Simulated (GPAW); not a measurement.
# Quasiparticle gap of CuCl (Nantokite) in GPAW, part 2 of 2

How does a plane-wave GW calculation on CuCl (Nantokite) run from the first input to the gap?

GPAW 26.7.0; PBE and many-body steps on it, plane waves. Known limits of the many-body steps: not at the basis limit; d shell near the gap, gap tends to lie low; coarse k mesh.

So far. Step 3 (Bands along the symmetry lines): The gap is 0.543 eV, as in the run before at this level. Step 4 (Empty states on the mesh, 6×6×6 mesh, 597 bands): On this mesh the gap is 0.543 eV.

The database entry behind the starting cell differs from later determinations by our own check (0.1 to 0.3 % short, probably kX units), so it need not match the best structure at ambient conditions.

**5. Screening and self-energy, 6×6×6 mesh, 272 bands, screening to 210 eV**

Now the one-shot GW correction: screening in the RPA, then the self-energy of the levels asked for.

This step: G0W0 on PBE, plane waves, PAW.

Input file run.py:

```python
import json
import numpy as np
from gpaw.mpi import world
from gpaw.response.g0w0 import G0W0

gw = G0W0('full.gpw',
    filename='gw',
    kpts=[0],
    bands=(7, 11),
    ecut=210,
    nbands=272,
    integrate_gamma='WS',
    ppa=True)
gw.calculate()
res = {mode: {k: v for k, v in r.items() if k != 'sigma_eskwn'}
       for mode, r in gw.all_results.items()}

if world.rank == 0:
    with open('result.json', 'w') as f:
        json.dump(res, f, default=lambda x: x.tolist())
```

On the command line:

```console
$ mpirun -n 8 gpaw python run.py
```

Numbers of over 12 decimals in the logs are rounded to 6 here.

What it wrote:

```text
Using integrator: PointIntegrator
FrequencyGridDescriptor(from 0.000+0.000j to 0.000+27.211j eV, 2 points)
Nonperiodic BCs:  [False False False]
Using integrator: PointIntegrator
FrequencyGridDescriptor(from 0.000+0.000j to 0.000+27.211j eV, 2 points)
Nonperiodic BCs:  [False False False]
  ___  _ _ _
 |   || | | |
 | | || | | |
 |__ ||_____|
 |___|

BZ k-points: Symmetries present (total): 24

  [... matrices ...]
216 k-points: 6 x 6 x 6 Monkhorst-Pack grid + [1/12,1/12,1/12]
16 k-points in the irreducible part of the Brillouin zone
       k-points in crystal coordinates                weights
   0:     0.00000000    0.00000000    0.00000000          1/216
   1:     0.16666667    0.16666667    0.00000000          6/216
   2:     0.16666667    0.16666667    0.16666667          8/216
   3:     0.33333333    0.16666667    0.16666667         12/216
   4:     0.33333333    0.33333333   -0.33333333         12/216
   5:     0.33333333    0.33333333    0.00000000          6/216
   6:     0.33333333    0.33333333    0.16666667         24/216
   7:     0.33333333    0.33333333    0.33333333          8/216
   8:     0.50000000    0.33333333   -0.33333333         24/216
   9:     0.50000000    0.33333333   -0.16666667         12/216
          ...
  15:     0.50000000    0.50000000    0.50000000          4/216

Distributing spins, k-points and bands (1 x 1 x 4) over 8 processes
Number of blocks: 1

Quasi particle states:
k-points (IBZ indices): [0]
Band range: (7, 11)
  [... matrices ...]
Computational parameters:
Plane wave cut-off: 210 eV
Number of bands: 272
Coulomb cutoff: None
Broadening: 0.1 eV

fxc modes: GW
Kernel: RPA
Using Godby-Needs plasmon-pole approximation:
  Fitting energy: i*E0, E0 = 1.000 Hartree
Summing all q:

Calculating screened Coulomb potential
No Coulomb truncation
FrequencyGridDescriptor(from 0.000+0.000j to 0.000+27.211j eV, 2 points)
Removing empty qpoint cache files...

Calculating chi0 body with:
    Ground state adapter containing:
    Number of spins: 1
    Number of kpoints: 216
    Number of irreducible kpoints: 16
    Number of completely occupied states: 9
    Number of partially occupied states: 9
    Occupied states memory: 1.8984375 M / cpu

    Linear response parametrization:
    q_c: [1.3877787807814457e-17, 1.3877787807814457e-17, 1.3877787807814457e-17]
    Number of frequency points: 2
    Planewave cutoff: 210.0
    Number of bands: 272
    Number of planewaves: 283
    Broadening (eta): 1e-06
    comm.size: 8
    kncomm.size: 8
    blockcomm.size: 1

    Memory estimate of potentially large arrays:
        chi0_wGG: 2.444122 M / cpu
Integrating chi0 body.

Symmetries of q_c:
    Direct symmetries (Uq -> q): 24
    Indirect symmetries (TUq -> q): 24
In total 48 allowed symmetries.

  [... matrices ...]
16 groups of equivalent kpoints. 92.592593% reduction.

Integral kind: response function
Integrating chi0 head and wings.

Symmetries of q_c:
    Direct symmetries (Uq -> q): 24
    Indirect symmetries (TUq -> q): 24
In total 48 allowed symmetries.

  [... matrices ...]
16 groups of equivalent kpoints. 92.592593% reduction.

Integral kind: response function wings

Calculating chi0 body with:
    Ground state adapter containing:
    Number of spins: 1
    Number of kpoints: 216
    Number of irreducible kpoints: 16
    Number of completely occupied states: 9
    Number of partially occupied states: 9
[... the further q-points ...]

Results:
f:      Occupation numbers
eps:     KS-eigenvalues [eV]
vxc:     KS vxc [eV]
exx:     Exact exchange [eV]
sigma:   Self-energies [eV]
dsigma:  Self-energy derivatives
Z:       Renormalization factors
qp:      QP-energies [eV]

k-point 0 (0): (0.000, 0.000, 0.000)                GW
band       f     eps     vxc     exx   sigma  dsigma       Z      qp
                                                                   GW
   7   1.000   4.357 -34.315 -42.094   6.775  -0.371   0.730   3.625
   8   1.000   4.357 -34.315 -42.094   6.775  -0.371   0.730   3.625
   9   0.000   4.899 -11.742  -7.470  -4.014  -0.221   0.819   5.111
  10   0.000  11.005 -11.809  -6.533  -4.573  -0.234   0.810  11.574
```

Wall time 3.7 min (8 MPI ranks of Intel Xeon 6975P-C (Granite Rapids), shared host); peak memory 2.8 GiB; 29 min of CPU time.

This step gave:

```yaml
g0w0_gap_on_the_points_computed: 1.486 eV
least_direct_g0w0_gap_on_the_computed_points: 1.486 eV
z_at_the_valence_top: 0.7296
z_at_the_conduction_bottom: 0.8192
starting_gap_on_the_mesh: 0.5426 eV
k_of_the_valence_top: 0, 0, 0
k_of_the_conduction_bottom: 0, 0, 0
```

The gap on the mesh goes from 0.54 eV to 1.49 eV, a correction of +0.94 eV.

Limits: finite bands, cutoff and mesh; d shell near the gap, gap tends to lie low; coarse k mesh. v1 is the top filled band, c1 the lowest empty one. The levels before and after the correction (eV, zero at the valence-band top of each column):

```csv
,conduction bottom,valence top
Kohn-Sham,0.54,0.00
G0W0,1.49,0.00
```

```csv
,level,energy (eV)
Kohn-Sham,Γ v2-v1,0.000
Kohn-Sham,Γ c1,0.543
Kohn-Sham,Γ c2,6.648
G0W0,Γ v2-v1,0.000
G0W0,Γ c1,1.486
G0W0,Γ c2,7.950
```

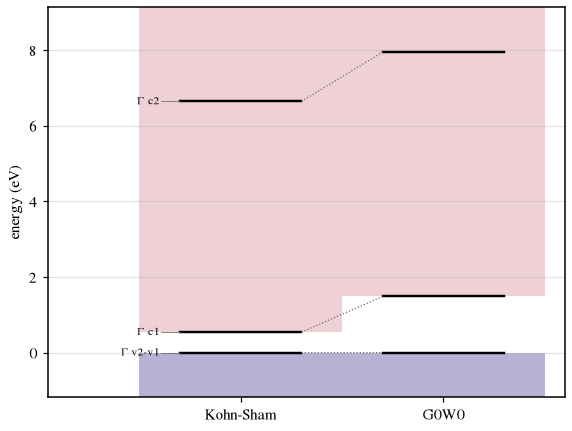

Levels before and after the correction. Shaded: valence and conduction bands.

**6. Where the time went**

Times are wall times on 8 MPI ranks of Intel Xeon 6975P-C (Granite Rapids), shared host, good to a factor of about two.

```csv
step,time,share,memory (GiB)
ground state,4.3 s,2 %,1.3
bands along the symmetry lines,4.6 s,2 %,1.4
empty states on the mesh,8.2 s,3 %,2.6
screening and self-energy,3.7 min,93 %,2.8
```

**7. Summary of results**

| Item | Value |
| --- | --- |
| PBE gap | 0.54 eV, direct |
| G0W0 gap on the mesh | 1.49 eV |
| GW settings | 6×6×6 mesh, 272 bands, screening to 210 eV, Godby-Needs plasmon pole |
| known limits | not at the basis limit; d shell near the gap, gap tends to lie low; coarse k mesh |

G0W0 moves the gap on the mesh from 0.54 eV to 1.49 eV (+0.94 eV), with Z of 0.73 and 0.82 at the edges. Only 1 of the mesh's irreducible points was corrected, so a valley elsewhere could overtake. The dearest step here is «screening and self-energy». Bands and cutoff are finite, so the gap is not at the basis limit. The miss can reach some tenths of an eV and take either sign; the mesh is an error of its own. These stock PAW sets were not made for GW. In the G0W0 run levels were corrected at 1 k point alone, so a gap called «on the mesh» is the least over those, and an edge elsewhere would be missed. The 6×6×6 mesh is coarse for this cell, which bears on the long-range parts of exchange and screening. A d shell, filled or nearly so, lies near the gap. One-shot GW converges very slowly in bands there, not always from below, and on a semilocal start the gap tends to come out low; starts rich in exact exchange can overshoot instead.

[Paths, hosts, dates, memory and timing lines, banners, echoed tables and standing remarks are left out of the program output.]

[Logs are printed without paths, hosts, clocks, repeated set-up lines and the standing remarks that a program may print on its own settings, such as how far it seeks lower states.]

[Runs of the session that timed out or met a known fault of the program may be left out.]

[Hosts, paths, dates, database ids (printed as entryN), source tags and the programs' standing remarks are cut or masked in the printed files.]
